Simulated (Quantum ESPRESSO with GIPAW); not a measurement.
# Chemical-shift anisotropy of ¹⁹F in RbAlF₄

RbAlF₄, tetragonal, space group P4/mmm (No. 123). GIPAW with PBEsol, as programmed for Quantum ESPRESSO, gave the shielding tensors, after the atoms had been relaxed in the given cell. A straight line, fitted to 14 measured shifts of other solids with a scatter of 7.1 ppm, turns shielding into shift; the zero is CFCl₃. The plot shows what one of the F sites, F(2), would give in a powder that doesn't spin, from the shielding tensor alone; couplings to other nuclei are left out, and 0.90 ppm of broadening is added. The tensor is scaled by the slope of the line, as the shift is.

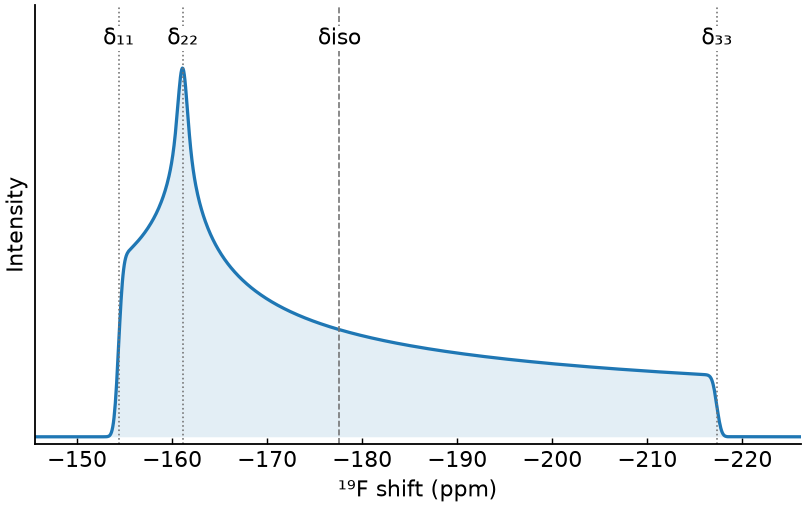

F(2) has two Al at 1.83 Å. The pattern's two ends give δ₁₁ = −154.4 ppm and δ₃₃ = −217.3 ppm, its peak δ₂₂ = −161.1 ppm. The span is 62.9 ppm and the skew 0.79. Fast spinning at the magic angle would gather all this into one line at the mean, −177.6 ppm.

Values given without a source come from calculations.

Wall times in the study that this comes from, which may hold more runs than are used here (PBEsol, RbAlF4, 6 atoms, k-mesh 5×5×3, cutoff 55 Ry), all on 4 MPI ranks of Arm Neoverse V2, shared host:

| program | run | wall time |
| --- | --- | --- |
| Quantum ESPRESSO's pw.x | SCF | 12 s |
| Quantum ESPRESSO's gipaw.x | NMR shieldings | 76 s |

Each time is that of one step. Some steps read the files of earlier runs, which need not all be listed here.

[This study's Quantum ESPRESSO runs used a patched development version (8.0dev).]
